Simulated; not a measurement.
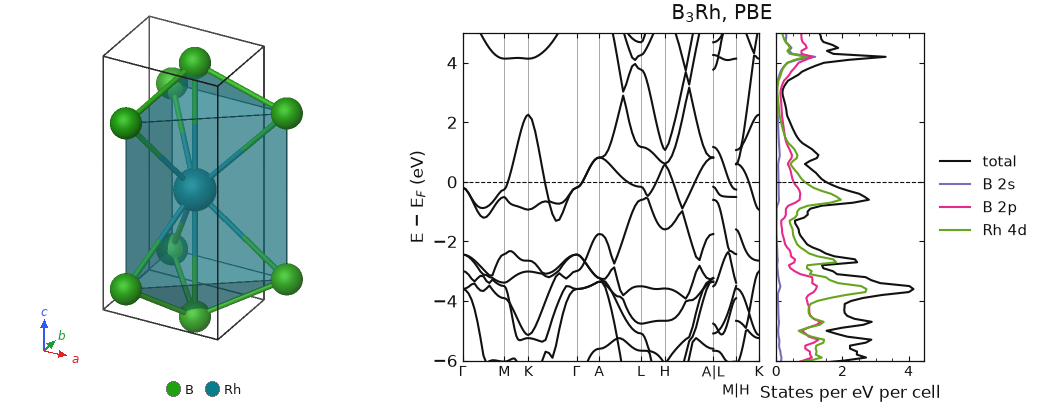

Band structure and density of states, beside the structure. Energies are counted from the Fermi level. The partial curves are projected on Löwdin-orthogonalised atomic shells.

The material is B3Rh, space group P-6m2 (No. 187), 4 atoms in the cell.

DFT PBE, scalar-relativistic, plane waves, PAW, no spin polarisation, 18×18×10 k mesh, 420 eV cutoff, Gaussian smearing of 0.1 eV.

> Does this material conduct, going by its bands?

A metal: 2 bands cross the Fermi level along this path.

> What is the density of states at the Fermi level?

The density of states at the Fermi level is about 1.5 per eV and cell (mean within 0.25 eV), or 0.39 per atom.

> What carries the states at the Fermi level?

By projected weight, the states within 0.3 eV of the Fermi level are Rh 4d (60 %) and B 2p (35 %).

> On which lines of the path do bands cross the Fermi level?

Bands cross the Fermi level on M–K, K–Γ, Γ–A, A–L, L–H, H–A, L–M and H–K, and not on Γ–M.

> Where is the tallest peak in the window, and which states make it?

The tallest peak in the window is at −3.6 eV; by projected weight it is Rh 4d (65 %) and B 2p (30 %).

The structure is an invented one, so it need not be a known or stable phase.

Run time: the PBE single point behind this (4 atoms in its input) took 58 s (wall time) on one thread of Intel Xeon Platinum 8375C (Ice Lake), with a peak memory of 0.51 GiB. The command was `dft run input.yaml --threads 1 --pin off --max-ram 2560MiB --backend cpu --events-out ev --progress --plain --runs-dir out`. The host was shared, and the program was a development build.
